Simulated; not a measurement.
# Ba2CoWO6: the cost of one run

Computed with an electronic-structure code (DFT PBE+U (U_eff = 3.3 eV on Co 3d), scalar-relativistic, plane waves, PAW, unless a step's input says otherwise).

### 1 The system as given

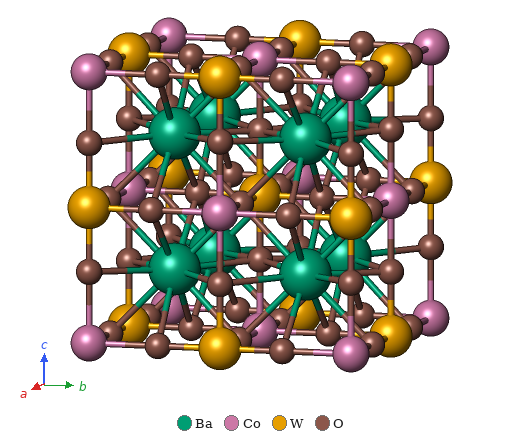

The starting structure, seen slightly off an axis (barium teal, cobalt pink, tungsten amber, oxygen brown). Atoms on the faces are drawn again on the opposite ones. The cell drawn here is the conventional one.

Structure file:

```
Ba Co W O
1.0
     0.00000    4.05399    4.05399
     4.05399    0.00000    4.05399
     4.05399    4.05399    0.00000
Ba Co W O
2 1 1 6
Direct
  0.25000 0.25000 0.25000
  0.75000 0.75000 0.75000
  0.00000 0.00000 0.00000
  0.50000 0.50000 0.50000
  0.73750 0.26250 0.26250
  0.26250 0.73750 0.26250
  0.26250 0.73750 0.73750
  0.73750 0.26250 0.73750
  0.26250 0.26250 0.73750
  0.73750 0.73750 0.26250
```

The moments start at Co 3.00 μB.

### 2 First run, at the start cell

input.yaml reads:

```yaml
crystal:
  lattice:
    - [0.0, 4.053995, 4.053995]
    - [4.053995, 0.0, 4.053995]
    - [4.053995, 4.053995, 0.0]
  atoms:
    - { symbol: Ba, position: [0.25, 0.25, 0.25] }
    - { symbol: Ba, position: [0.75, 0.75, 0.75] }
    - { symbol: Co, position: [0.0, 0.0, 0.0], spin: 3.0 }
    - { symbol: W, position: [0.5, 0.5, 0.5] }
    - { symbol: O, position: [0.7375, 0.2625, 0.2625] }
    - { symbol: O, position: [0.2625, 0.7375, 0.2625] }
    - { symbol: O, position: [0.2625, 0.7375, 0.7375] }
    - { symbol: O, position: [0.7375, 0.2625, 0.7375] }
    - { symbol: O, position: [0.2625, 0.2625, 0.7375] }
    - { symbol: O, position: [0.7375, 0.7375, 0.2625] }
basis:
  ecutwfc: 420
  ecutrho_ratio: 4
kpoints:
  mp_grid: { grid: [3, 3, 3] }
hamiltonian:
  xc: pbe
  hubbard: { sites: [{ species: Co, l: d, u_eff: 3.3 }] }
scf:
  occupations: { method: gaussian, width: 0.05 }
output:
  forces: true
  stress: true
  eigenvalues: true
  populations: true
  hubbard: { sites: [{ species: Co, l: d }] }
magnetization:
  spin_polarized: true
```

Command:

```sh
$ dft run input.yaml --threads 8 --pin off --max-ram 22528MiB --backend cpu --events-out ev --progress --plain --runs-dir out
```

Q: Estimate wall time and peak memory on 8 threads of Arm Neoverse V1, shared host.

About 16 s, with a peak of 1 GiB.
